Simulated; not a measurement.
**MgSe+ (doublet): from Hartree-Fock to the top rungs at distance Se1–Mg2 = 1.928 Å, cc-pVDZ**

How much of the correlation energy of MgSe+ (doublet) does each wave-function method recover here?

The runs use an electronic-structure code, Gaussian basis; cc-pVDZ, core rule «outside noble gas», up to 19 orbitals frozen.

The runs, in order: UHF; CCSD(T) on ROHF; CCSD(T) on UHF; BCCD(T) on ROHF; CISD as a restricted active space (open shells left free, so some higher excitations enter); CCSDT(Q) on ROHF; CCSDT(Q) on UHF; CASSCF and MRCISD+Q, 3 electrons in 3 orbitals; CASSCF and NEVPT2, 3 electrons in 3 orbitals; Full CI; Full CI in the symmetry of the determinant.

42 further runs of the same task are left out: 23 for a known fault of the program, 15 that didn't finish, 4 set aside as unsound or not needed. Runs told in other sessions of the task aren't counted.

### 1 What is computed

The geometry derives from a PBE0/def2-TZVP stationary point (not a proven minimum). One bond is set to the value named and the two fragments are kept rigid. No spin-orbit coupling is included. The filled d shell of Se may be among the frozen orbitals whatever the setting's name suggests.

2 atoms, charge 1, spin multiplicity 2.

Atoms are counted from 1 here; the program's logs count them from 0.

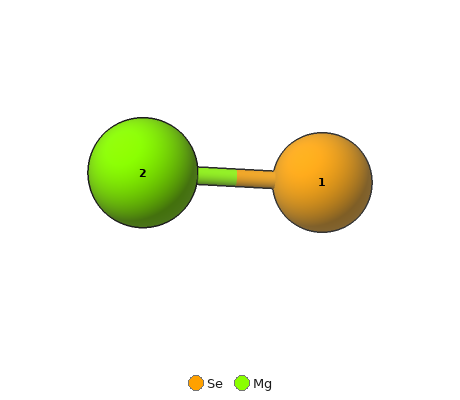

The geometry (selenium orange, magnesium green); atoms are numbered from 1 in the order of the file.

In the tables R marks a restricted open-shell determinant and U an unrestricted one; 'pair' is the active space of 3 electrons in 3 orbitals; energies count from the table's Hartree-Fock row.

### 2 UHF

File in.yaml:

```yaml
crystal:
  periodic: [false, false, false]
  atoms:
    - {symbol: Se, position_ang: [0.000000, 0.000000, 0.000000]}
    - {symbol: Mg, position_ang: [0.000000, 0.000000, 1.928000]}
basis:
  gaussian: {orbitals: cc-pVDZ}
total_charge: 1
magnetization: {spin_polarized: true, initial_magnetization: 1}
hamiltonian: {xc: hf}
output: {orbitals: {seedname: orbitals}}
```

The run is started by

```
$ dft run in.yaml --threads 1 --pin off --events-out ev --progress --plain --max-ram 2393MiB
```

What it wrote:

```text
Functional definition: HF
  name "HF"
  cite "Fock, Z. Phys. 61, 126 (1930) doi:10.1007/BF01340294"
  parent pbe
  exchange = exact_x
  correlation = 0
492 factors; integrals over basis functions are off by at most 8.5e-4 eV
mean field evaluation 1: about -70724.1695 eV, gradient 1.4e1 eV
mean field evaluation 2: about -70724.2040 eV, gradient 1.4e1 eV
mean field evaluation 4: about -70725.5324 eV, gradient 6.8e-1 eV
mean field evaluation 8: about -70725.5426 eV, gradient 2.6e-3 eV
mean field evaluation 16: about -70725.2151 eV, gradient 1.1e0 eV
mean field evaluation 32: about -70722.7539 eV, gradient 1.3e1 eV
mean field -70725.54261450 eV, -2599.1157515882 hartree, gradient 2.1e-5 eV, S^2 0.757582; 0 other end points of the search recorded, 0 dependent functions left out
reference -70725.54261450 eV, -2599.1157515882 hartree; 23, 22 occupied and 22, 23 virtual orbitals, 492 factors
Total energy: -70725.54261450 eV, -2599.1157515882 hartree
```

It took 0.84 s on 1 thread of Arm Neoverse V1, shared host.

From the report: ⟨S²⟩ of the determinant 0.758 (pure doublet: 0.75).

### 3 CCSD(T) on ROHF

File in.yaml:

```yaml
crystal:
  periodic: [false, false, false]
  atoms:
    - {symbol: Se, position_ang: [0.000000, 0.000000, 0.000000]}
    - {symbol: Mg, position_ang: [0.000000, 0.000000, 1.928000]}
basis:
  gaussian: {orbitals: cc-pVDZ}
total_charge: 1
magnetization: {spin_polarized: false, initial_magnetization: 1}
correlation: {method: ccsd_t, electrons: outside_noble_gas}
```

The command is unchanged.

What it wrote (excerpt; [...] marks lines left out):

```text
Functional definition: HF
  name "HF"
  cite "Fock, Z. Phys. 61, 126 (1930) doi:10.1007/BF01340294"
  parent pbe
[...]
492 factors; integrals over basis functions are off by at most 8.5e-4 eV
[...]
mean field -70725.45606643 eV, -2599.1125710053 hartree, gradient 6.6e-6 eV, S^2 0.750000; 6 other end points of the search recorded, 0 dependent functions left out
[...]
determinant -70725.45606643 eV, -2599.1125710053 hartree, with singles and doubles -70728.68901942 eV, -2599.2313798364 hartree
determinant -70724.28011527 eV, -2599.0693555973 hartree, with singles and doubles -70727.51216258 eV, -2599.1881311452 hartree
19 core orbitals not correlated: weight in the atoms' cores, before any rotation towards them, 1.000 or more for the frozen orbitals, at most 0.000 for the correlated occupied ones
reference -70725.45606643 eV, -2599.1125710053 hartree; 4, 3 occupied and 22, 23 virtual orbitals, 492 factors
second order -2.75057551 eV of doubles, -0.05659574 eV of singles
cycle   1  -3.23053535 eV  change   -4.7e-2 eV  update   1.6e-2
[...]
cycle  10  -3.23839574 eV  change   -2.2e-7 eV  update   5.6e-6
perturbative correction -0.08220343 eV, -0.0030209202 hartree
Total energy: -70728.77666559 eV, -2599.2346007739 hartree
```

Run time: 2 s. Hardware: 1 thread of Arm Neoverse V1, shared host.

From the report: correlation -3.3206 eV; T1 0.021; largest double amplitude 0.05.

### 4 CCSD(T) on UHF

in.yaml, as its differences from that of step 3:

```diff
@@ -8,3 +8,3 @@
 total_charge: 1
-magnetization: {spin_polarized: false, initial_magnetization: 1}
+magnetization: {spin_polarized: true, initial_magnetization: 1}
 correlation: {method: ccsd_t, electrons: outside_noble_gas}
```

Launched as before.

What it wrote (excerpt; [...] marks lines left out):

```text
Functional definition: HF
  name "HF"
  cite "Fock, Z. Phys. 61, 126 (1930) doi:10.1007/BF01340294"
  parent pbe
[...]
492 factors; integrals over basis functions are off by at most 8.5e-4 eV
[...]
mean field -70725.54261450 eV, -2599.1157515882 hartree, gradient 6.7e-6 eV, S^2 0.757582; 8 other end points of the search recorded, 0 dependent functions left out
determinant -70725.54261450 eV, -2599.1157515882 hartree, with singles and doubles -70728.69385081 eV, -2599.2315573867 hartree
determinant -70724.37230537 eV, -2599.0727435212 hartree, with singles and doubles -70727.51967168 eV, -2599.1884070994 hartree
determinant -70723.39610998 eV, -2599.0368690020 hartree, with singles and doubles -70725.94489612 eV, -2599.1305351652 hartree
determinant -70722.91955716 eV, -2599.0193560089 hartree, with singles and doubles -70725.56211782 eV, -2599.1164683221 hartree
19 core orbitals not correlated: weight in the atoms' cores, before any rotation towards them, 1.000 or more for the frozen orbitals, at most 0.000 for the correlated occupied ones
reference -70725.54261450 eV, -2599.1157515882 hartree; 4, 3 occupied and 22, 23 virtual orbitals, 492 factors
second order -2.71204180 eV of doubles, -0.00000000 eV of singles
cycle   1  -3.14805132 eV  change   -5.5e-2 eV  update   1.6e-2
[...]
cycle  10  -3.15604344 eV  change   -2.2e-6 eV  update   4.2e-6
perturbative correction -0.08015630 eV, -0.0029456896 hartree
Total energy: -70728.77881424 eV, -2599.2346797350 hartree
```

Wall time 3 s (1 thread of Arm Neoverse V1, shared host).

From the report: ⟨S²⟩ of the determinant 0.758 (pure doublet: 0.75); correlation -3.2362 eV; T1 0.017; largest double amplitude 0.05.

### 5 BCCD(T) on ROHF

in.yaml, as its differences from that of step 4:

```diff
@@ -8,3 +8,3 @@
 total_charge: 1
-magnetization: {spin_polarized: true, initial_magnetization: 1}
-correlation: {method: ccsd_t, electrons: outside_noble_gas}
+magnetization: {spin_polarized: false, initial_magnetization: 1}
+correlation: {method: bccd_t, electrons: outside_noble_gas}
```

Launched as before.

What it wrote (excerpt; [...] marks lines left out):

```text
Functional definition: HF
  name "HF"
  cite "Fock, Z. Phys. 61, 126 (1930) doi:10.1007/BF01340294"
  parent pbe
[...]
492 factors; integrals over basis functions are off by at most 8.5e-4 eV
[...]
mean field -70725.45606643 eV, -2599.1125710053 hartree, gradient 6.6e-6 eV, S^2 0.750000; 6 other end points of the search recorded, 0 dependent functions left out
[...]
determinant -70725.45606643 eV, -2599.1125710053 hartree, with singles and doubles -70728.68901942 eV, -2599.2313798364 hartree
determinant -70724.28011527 eV, -2599.0693555973 hartree, with singles and doubles -70727.51216258 eV, -2599.1881311452 hartree
19 core orbitals not correlated: weight in the atoms' cores, before any rotation towards them, 1.000 or more for the frozen orbitals, at most 0.000 for the correlated occupied ones
reference -70725.45606643 eV, -2599.1125710053 hartree; 4, 3 occupied and 22, 23 virtual orbitals, 492 factors
second order -2.75057551 eV of doubles, -0.05659574 eV of singles
cycle   1  -3.23063462 eV  change   -4.7e-2 eV  update   1.5e-2
[...]
cycle   9  -3.23579708 eV  change    2.9e-6 eV  update   8.4e-6
perturbative correction -0.08393187 eV, -0.0030844394 hartree
Total energy: -70728.77579538 eV, -2599.2345687942 hartree
```

Wall time 2.1 s (1 thread of Arm Neoverse V1, shared host).

From the report: correlation -3.3197 eV; largest double amplitude 0.05.

### 6 CISD as a restricted active space (open shells left free, so some higher excitations enter)

in.yaml, as its differences from that of step 5:

```diff
@@ -9,2 +9,2 @@
 magnetization: {spin_polarized: false, initial_magnetization: 1}
-correlation: {method: bccd_t, electrons: outside_noble_gas}
+correlation: {active_space: {ras: {orbitals: [3, 1, 22], electrons: 7, max_holes: 2, max_particles: 2}, fixed_orbitals: true}}
```

Same command.

What it wrote:

```text
Functional definition: HF
  name "HF"
  cite "Fock, Z. Phys. 61, 126 (1930) doi:10.1007/BF01340294"
  parent pbe
  exchange = exact_x
  correlation = 0
492 factors; integrals over basis functions are off by at most 8.5e-4 eV
mean field evaluation 1: about -70724.2024 eV, gradient 1.8e1 eV
mean field evaluation 2: about -70724.2366 eV, gradient 1.8e1 eV
mean field evaluation 4: about -70725.4470 eV, gradient 7.9e-1 eV
mean field evaluation 8: about -70725.4547 eV, gradient 2.8e-1 eV
mean field evaluation 16: about -70725.4560 eV, gradient 6.6e-2 eV
mean field evaluation 32: about -70725.4561 eV, gradient 6.6e-6 eV
mean field -70725.45606643 eV, -2599.1125710053 hartree, gradient 6.6e-6 eV, S^2 0.750000; 5 other end points of the search recorded, 0 dependent functions left out
reference -70725.45606643 eV, -2599.1125710053 hartree; 23, 22 occupied and 22, 23 virtual orbitals, 492 factors
state -70728.57083754 eV, -2599.2270367326 hartree
Total energy: -70728.57083754 eV, -2599.2270367326 hartree
```

Run time: 1.4 s. Hardware: 1 thread of Arm Neoverse V1, shared host.

From the report: 3,204 determinants.

### 7 CCSDT(Q) on ROHF

in.yaml, as its differences from that of step 6:

```diff
@@ -9,2 +9,2 @@
 magnetization: {spin_polarized: false, initial_magnetization: 1}
-correlation: {active_space: {ras: {orbitals: [3, 1, 22], electrons: 7, max_holes: 2, max_particles: 2}, fixed_orbitals: true}}
+correlation: {method: ccsdt_q, electrons: outside_noble_gas}
```

Launched as before.

What it wrote (excerpt; [...] marks lines left out):

```text
Functional definition: HF
  name "HF"
  cite "Fock, Z. Phys. 61, 126 (1930) doi:10.1007/BF01340294"
  parent pbe
[...]
846 factors; integrals over basis functions are off by at most 2.0e-7 eV
[...]
mean field -70725.45627230 eV, -2599.1125785708 hartree, gradient 7.2e-6 eV, S^2 0.750000; 5 other end points of the search recorded, 0 dependent functions left out
[...]
determinant -70725.45627230 eV, -2599.1125785708 hartree, with singles and doubles -70728.68923442 eV, -2599.2313877374 hartree
determinant -70724.28032236 eV, -2599.0693632078 hartree, with singles and doubles -70727.51237447 eV, -2599.1881389319 hartree
19 core orbitals not correlated: weight in the atoms' cores, before any rotation towards them, 1.000 or more for the frozen orbitals, at most 0.000 for the correlated occupied ones
reference -70725.45627230 eV, -2599.1125785708 hartree; 4, 3 occupied and 22, 23 virtual orbitals, 846 factors
second order -2.75058611 eV of doubles, -0.05659587 eV of singles
cycle   1  -3.12700958 eV  change   -3.2e-1 eV  update   5.8e-2
[...]
cycle  18  -3.33456166 eV  change   -3.0e-7 eV  update   5.0e-7
perturbative correction -0.00578348 eV, -0.0002125391 hartree
Total energy: -70728.79661744 eV, -2599.2353339906 hartree
```

It took 6.5 s on 1 thread of Arm Neoverse V1, shared host.

From the report: correlation -3.3403 eV; T1 0.023; largest double amplitude 0.05.

### 8 CCSDT(Q) on UHF

in.yaml, as its differences from that of step 7:

```diff
@@ -8,3 +8,3 @@
 total_charge: 1
-magnetization: {spin_polarized: false, initial_magnetization: 1}
+magnetization: {spin_polarized: true, initial_magnetization: 1}
 correlation: {method: ccsdt_q, electrons: outside_noble_gas}
```

Same command.

What it wrote (excerpt; [...] marks lines left out):

```text
Functional definition: HF
  name "HF"
  cite "Fock, Z. Phys. 61, 126 (1930) doi:10.1007/BF01340294"
  parent pbe
[...]
846 factors; integrals over basis functions are off by at most 2.0e-7 eV
[...]
mean field -70725.54282067 eV, -2599.1157591650 hartree, gradient 9.7e-6 eV, S^2 0.757582; 7 other end points of the search recorded, 0 dependent functions left out
determinant -70725.54282067 eV, -2599.1157591650 hartree, with singles and doubles -70728.69406697 eV, -2599.2315653306 hartree
determinant -70724.37251331 eV, -2599.0727511627 hartree, with singles and doubles -70727.51988397 eV, -2599.1884149010 hartree
determinant -70723.39633799 eV, -2599.0368773812 hartree, with singles and doubles -70725.94517672 eV, -2599.1305454770 hartree
determinant -70722.91978417 eV, -2599.0193643516 hartree, with singles and doubles -70725.56245845 eV, -2599.1164808399 hartree
19 core orbitals not correlated: weight in the atoms' cores, before any rotation towards them, 1.000 or more for the frozen orbitals, at most 0.000 for the correlated occupied ones
reference -70725.54282067 eV, -2599.1157591650 hartree; 4, 3 occupied and 22, 23 virtual orbitals, 846 factors
second order -2.71205229 eV of doubles, -0.00000000 eV of singles
cycle   1  -3.03780292 eV  change   -3.3e-1 eV  update   5.8e-2
[...]
cycle  18  -3.25030534 eV  change   -2.7e-7 eV  update   5.4e-7
perturbative correction -0.00627943 eV, -0.0002307648 hartree
Total energy: -70728.79940544 eV, -2599.2354364478 hartree
```

Run time: 7.5 s. Hardware: 1 thread of Arm Neoverse V1, shared host.

From the report: ⟨S²⟩ of the determinant 0.758 (pure doublet: 0.75); correlation -3.2566 eV; T1 0.019; largest double amplitude 0.05.

(Continued in part 2 of 2.)
